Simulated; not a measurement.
**NaHg2: geometry relaxation (part 1 of 2)**

- system: NaHg2 (P6/mmm, 3 atoms in the cell)
- method: DFT LDA, scalar-relativistic, plane waves, PAW, no spin polarisation

The structure derives from an entry of the Crystallography Open Database. Figures and captions count atoms from 1; the log counts them from 0 in places.

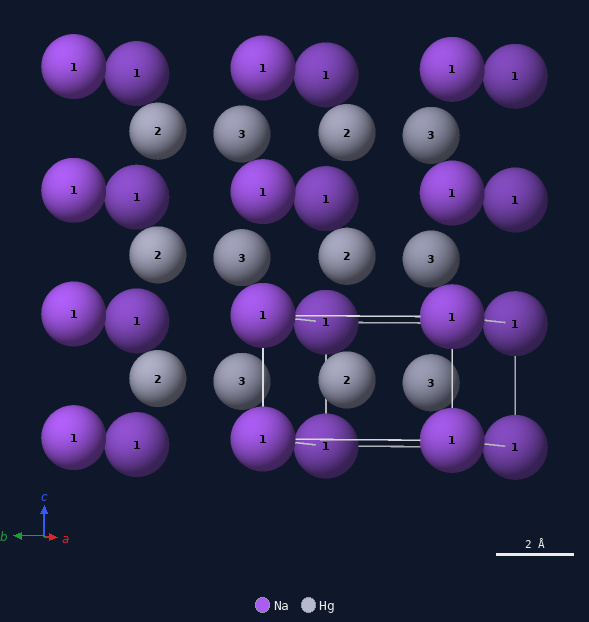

*The structure as given in the input (spheres-only view of the cell of the calculation, repeated 1 × 2 × 3, seen at an oblique angle; atoms are numbered from 1 in the order of the input). An atom can appear more than once, as a periodic image.*

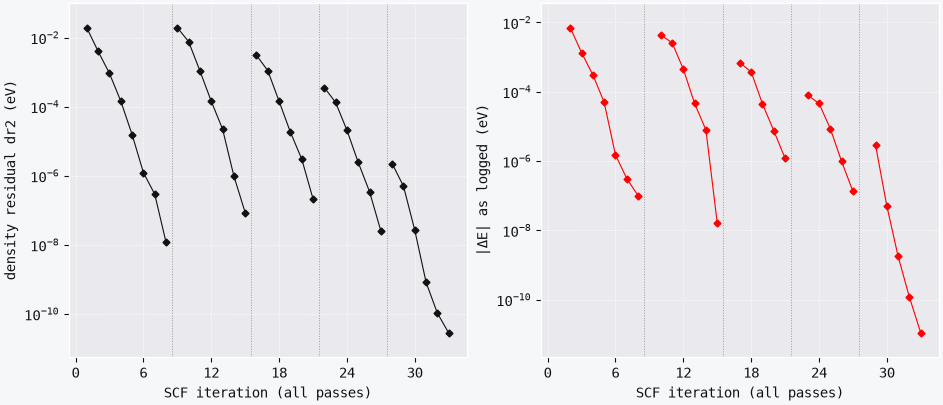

*Convergence of the self-consistent field: density residual dr2 and size of the energy change against the SCF iteration. The dotted lines part the SCF passes of the relaxation: geometry steps, rejected trials and re-solves on a re-selected basis.*

The 5 passes take 6 to 8 iterations each, 33 in all.

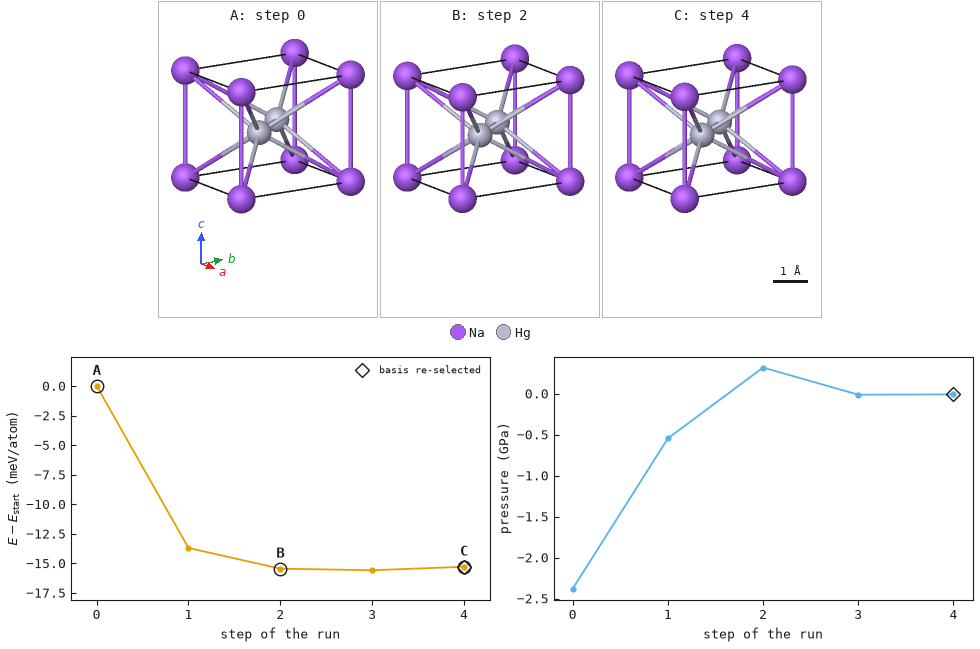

*Frames of the relaxation (ball-and-stick view of the cell of the calculation, seen slightly off an axis) above the curves, on which the letters mark them (the first geometry is step 0 here and step 1 in the log).*

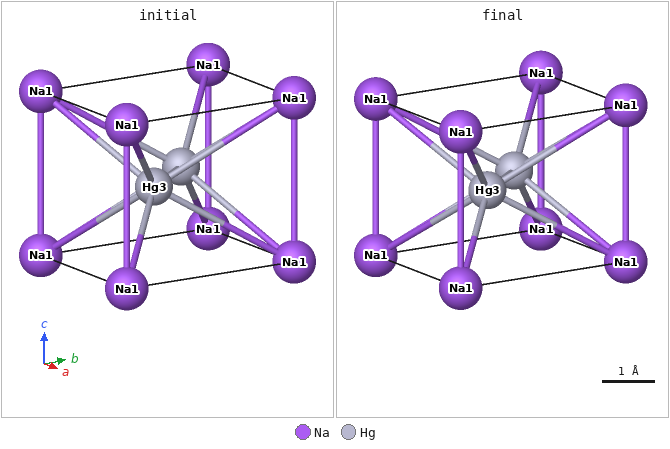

*Before (left) and after (right) the relaxation, at one scale (ball-and-stick view of the cell of the calculation, seen slightly off an axis).*

After 3 geometry steps the energy has fallen by 15.6 meV per atom. All forces vanish by symmetry, so only the cell relaxes. The pressure goes from −2.38 to −0.01 GPa. No atom moves by more than 0.005 Å relative to the cell. The volume changes by −7.2 %, with a = b 5.029 → 4.961 Å (−1.4 %), c 3.230 → 3.081 Å (−4.6 %). Among the contacts that change: Na1–Na1 3.230 → 3.081 Å, Hg2–Hg2 3.230 → 3.081 Å, Na1–Hg2 3.323 → 3.252 Å, Hg2–Hg3 2.903 → 2.864 Å. The space group stays P6/mmm (No. 191). A last SCF at the same geometry on a re-selected plane-wave basis shifts the energy by +0.3 meV per atom. (Atoms are counted from 1 in the order of the input.)

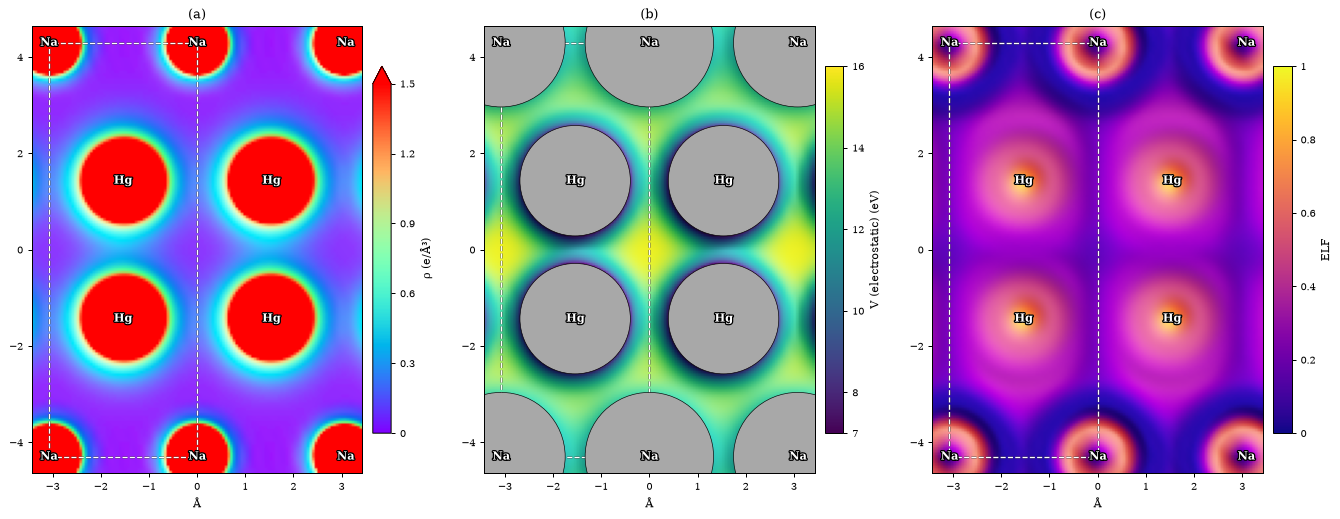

*(a) valence pseudo-density; (b) electrostatic potential (local pseudopotential plus Hartree) felt by an electron; (c) electron localisation function on the (110) plane of the conventional cell. Grey discs, where drawn, cover atomic cores.*

Atoms in the plane: Na and Hg. Hg–Hg (2.86 Å): the density is about 0.3 e/Å³ at the midpoint; the ELF is about 0.25 at the midpoint (no localised pair between them). Na–Na (3.08 Å): ρ at the midpoint is about 0.03 e/Å³; the ELF is about 0.05 at the midpoint; no localised pair between them. Na–Hg (3.25 Å): ρ at the midpoint is about 0.1 e/Å³, with its minimum of 0.06 e/Å³ about 1.3 Å from Na; the ELF is about 0.25 at the midpoint; no shared electron pair. Hg–Hg (3.08 Å): the density is about 0.21 e/Å³ at the midpoint; the ELF is about 0.20 at the midpoint; no shared electron pair. Away from the nuclei the density in this plane falls to 0.03 e/Å³ at its lowest. The strong features right at Na and Hg lie inside the PAW spheres (semicore, d or f shells) and say nothing about bonding. Outside the cores the potential energy rises away from the atoms and is highest about 2.1 Å from the nearest atoms; outside the discs it spans about 8 eV, and its zero is arbitrary. The fields are those of the smooth PAW valence density.

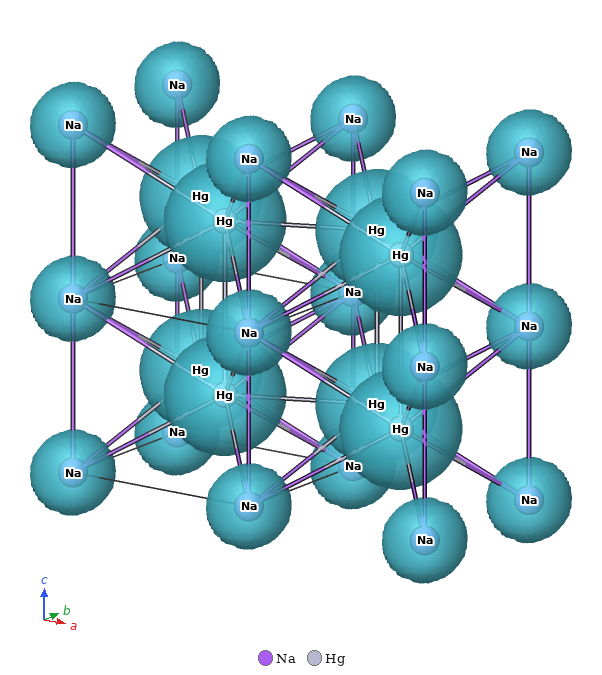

*Isosurface of the valence charge density (pseudo) at 0.6 e/Å³ (cyan), seen slightly off an axis. Sticks mark near contacts. The outline is the cell set on symmetry axes.*

At this value the density breaks into separate islands; it holds about 80 % of the electrons treated as valence (semicore included). It is pinched off along the Hg–Hg (2.86 Å), Na–Na (3.08 Å), Na–Hg (3.25 Å) and Hg–Hg (3.08 Å) contacts. On the grid the lowest density along these lines, outside the cores, is 0.3 e/Å³ (Hg–Hg, 2.86 Å), 0.03 e/Å³ (Na–Na, 3.08 Å), 0.06 e/Å³ (Na–Hg, 3.25 Å) and 0.21 e/Å³ (Hg–Hg, 3.08 Å).

The input and output of the run follow.

## Input
```yaml
crystal:
  lattice:
    - [5.0289992398, 0.0, 0.0]
    - [-2.5144996199, 4.3552410973, 0.0]
    - [0.0, 0.0, 3.2304]
  atoms:
    - { symbol: Na, position: [0.0, 0.0, 0.0] }
    - { symbol: Hg, position: [0.3333333333, 0.6666666667, 0.5] }
    - { symbol: Hg, position: [0.6666666667, 0.3333333333, 0.5] }
basis:
  ecutwfc: 420
kpoints:
  mp_grid: { grid: [12, 12, 14] }
hamiltonian:
  xc: lda
scf:
  occupations: { method: gaussian, width: 0.1 }
output:
  forces: true
  stress: true
  eigenvalues: true
  write_density: true
  write_potential: true
  elf: true
  volumetric_format: npy
relax:
  adjacent_minimum: "off"
  f_tol: 0.005
  max_steps: 80
  cell: { stress_tol: 0.05 }
```

Run as:
```bash
dft run input.yaml --threads 1 --pin off --max-ram 3072MiB --backend cpu --events-out ev --progress --plain --runs-dir out
```

## What the program printed
```
Engine: dft, aarch64-unknown-linux-gnu
Pseudopotentials: kind: paw
Pseudopotential: Na, paw, valence charge 9, recommended cutoff 420 eV (normal), Na.paw
Pseudopotential: Hg, paw, valence charge 20, recommended cutoff 420 eV (normal), Hg.paw
Functional definition: SPW92
  exchange = slater_x
  correlation = pw_c
Crystal: 3 atoms, lattice volume = 70.754 Å³
Basis set: ecut = 420 eV, 1385 PW (Γ)
Bands: 30, of which v1, the nominal top of the filled ones, is band 25 counted from 1 (24 counted from 0)
Symmetry: 24 space group operations
Space group: P6/mmm (ITA 191), of the structure as read, at distance tolerance 4.1e-5 Å
k-points: 152 of 2016
Non-local potential: Na, projectors of the file, l = 0: 3, l = 1: 2, l = 2: 1
Non-local potential: Hg, projectors of the file, l = 0: 3, l = 1: 2, l = 2: 2, l = 3: 1
PAW form: soft (Blöchl's): semilocal exchange-correlation on the pseudo side does not see the compensation charge
PAW frozen core: Na, regenerated for the run's functional, and the local potential with it (the file was generated under x = pbe(κ = 0.804, μ = 0.2195149727645171), c = pbe(β = 0.06672455060314922))
PAW frozen core: Hg, regenerated for the run's functional, and the local potential with it (the file was generated under x = pbe(κ = 0.804, μ = 0.2195149727645171), c = pbe(β = 0.06672455060314922))
PAW one-centre angular grid: Na, 110 points (default); XC on 64 Gauss nodes
PAW one-centre angular grid: Hg, 590 points (default); XC on 64 Gauss nodes
Initial density: superposition of atomic densities (neutral atoms: chi_scale 0, normalization atom), corrected by the library's trained network
Initial wavefunctions: pseudopotential atomic-orbital guess
Functional: x = slater, c = lda
SCF iter   1: F=—  HF=-28512.315874 eV  |F-HF|=—  |Δ(HF+E_count)|=         —  Δρ=6.35e-3  dr2=1.89e-2  ethr=1.77e-3  ⟨swp⟩=5.8  Hψ=17325  notcnv=0
preconditioner: auto → Kerker (q_TF=auto, 2.566 Å⁻¹)  [metal: Δε(μ)=0.051 eV  Ē_g=14.499 eV  σ=0.100 eV  W_gap=0.28  n_scr=26 (ndim 8)  ℏωp=24.6 eV  f_vac=0.005  D(μ)=1.04/eV (n_scr^D=6)]
SCF iter   2: F=—  HF=-28512.308815 eV  |F-HF|=—  |Δ(HF+E_count)|=   7.06e-3  Δρ=2.52e-3  dr2=3.97e-3  ethr=3.85e-5  ⟨swp⟩=2.4  Hψ=8122  notcnv=0
SCF iter   3: F=—  HF=-28512.307480 eV  |F-HF|=—  |Δ(HF+E_count)|=   1.34e-3  Δρ=8.55e-4  dr2=9.13e-4  ethr=8.10e-6  ⟨swp⟩=2.0  Hψ=5791  notcnv=0  defer=4
SCF iter   4: F=—  HF=-28512.307175 eV  |F-HF|=—  |Δ(HF+E_count)|=   3.05e-4  Δρ=2.73e-4  dr2=1.44e-4  ethr=1.86e-6  ⟨swp⟩=1.9  Hψ=4774  notcnv=0  defer=4
SCF iter   5: F=—  HF=-28512.307126 eV  |F-HF|=—  |Δ(HF+E_count)|=   4.94e-5  Δρ=8.89e-5  dr2=1.55e-5  ethr=2.94e-7  ⟨swp⟩=2.0  Hψ=4807  notcnv=0  defer=3
SCF iter   6: F=—  HF=-28512.307127 eV  |F-HF|=—  |Δ(HF+E_count)|=   1.50e-6  Δρ=3.55e-5  dr2=1.23e-6  ethr=3.16e-8  ⟨swp⟩=2.0  Hψ=6710  notcnv=0  defer=3
SCF iter   7: F=—  HF=-28512.307127 eV  |F-HF|=—  |Δ(HF+E_count)|=   3.11e-7  Δρ=1.58e-5  dr2=2.92e-7  ethr=2.52e-9  ⟨swp⟩=2.1  Hψ=7236  notcnv=0  defer=3
SCF iter   8: F=-28512.307127 eV  HF=-28512.307127 eV  |F-HF|=4.06e-9  |Δ(HF+E_count)|=   9.98e-8  Δρ=3.95e-6  dr2=1.18e-8  ethr=2.04e-10  ⟨swp⟩=11.8  Hψ=27382  notcnv=0
SCF 1 converged in 8 iterations: F = -28512.307127 eV  dr2 = 1.18e-8
  greatest PAW one-centre occupation: 1.000 electrons in one spin orbital (limit 2), on the Hg atom at site 2 (counted from 0), in its partial waves of l = 0
relax step   1: F+E_penalty+E_count = -28512.30712661 eV  Δ(F+E_penalty+E_count) = +0.000e0 eV  max|allowed force component| = 7.401e-17 eV/Å  Δτ_max = 0.0000 Å  P = -2.379 GPa  Ω = 70.754 Å³  (8 SCF iters, dr2 threshold 1.00e-7 eV, accepted)
Crystal: 3 atoms, lattice volume = 66.821 Å³
Basis set: ecut = 420 eV, 1337 PW (Γ)
Initial density: handed on by an earlier stage of this run
Initial wavefunctions: those handed on with the density
iter 1 solved again at ethr=3.83e-5 eV; its pass at ethr=3.10e-3 eV (dr2=1.88e-2 eV) is discarded
SCF iter   1: F=—  HF=-28512.355614 eV  |F-HF|=—  |Δ(HF+E_count)|=         —  Δρ=3.74e-3  dr2=1.94e-2  ethr=3.83e-5  ⟨swp⟩=1.0  Hψ=21598  notcnv=0
preconditioner: auto → Kerker (q_TF=auto, 2.591 Å⁻¹)  [metal: Δε(μ)=0.007 eV  Ē_g=14.862 eV  σ=0.100 eV  W_gap=0.04  n_scr=26 (ndim 8)  ℏωp=25.3 eV  f_vac=0.006  D(μ)=0.90/eV (n_scr^D=6)]
SCF iter   2: F=—  HF=-28512.351342 eV  |F-HF|=—  |Δ(HF+E_count)|=   4.27e-3  Δρ=2.08e-3  dr2=7.60e-3  ethr=3.83e-5  ⟨swp⟩=1.0  Hψ=4560  notcnv=0
SCF iter   3: F=—  HF=-28512.348726 eV  |F-HF|=—  |Δ(HF+E_count)|=   2.62e-3  Δρ=7.51e-4  dr2=1.08e-3  ethr=1.55e-5  ⟨swp⟩=2.0  Hψ=6288  notcnv=0
SCF iter   4: F=—  HF=-28512.348277 eV  |F-HF|=—  |Δ(HF+E_count)|=   4.49e-4  Δρ=3.43e-4  dr2=1.43e-4  ethr=2.21e-6  ⟨swp⟩=2.0  Hψ=6680  notcnv=0
SCF iter   5: F=—  HF=-28512.348231 eV  |F-HF|=—  |Δ(HF+E_count)|=   4.58e-5  Δρ=1.41e-4  dr2=2.25e-5  ethr=2.92e-7  ⟨swp⟩=2.0  Hψ=6789  notcnv=0
SCF iter   6: F=—  HF=-28512.348223 eV  |F-HF|=—  |Δ(HF+E_count)|=   7.84e-6  Δρ=3.80e-5  dr2=9.79e-7  ethr=4.60e-8  ⟨swp⟩=2.0  Hψ=6956  notcnv=0
SCF iter   7: F=-28512.348223 eV  HF=-28512.348223 eV  |F-HF|=2.33e-8  |Δ(HF+E_count)|=   1.63e-8  Δρ=1.08e-5  dr2=8.56e-8  ethr=6.12e-10  ⟨swp⟩=9.0  Hψ=28542  notcnv=0
SCF 2 converged in 7 iterations: F = -28512.348223 eV  dr2 = 8.56e-8
```

Cost: a run of the LDA cell relaxation behind this (3 atoms in its input) took 85 s of wall time on one thread of Arm Neoverse V1, with a peak memory of 0.5 GiB. The host was shared with other jobs. The program was a development build.
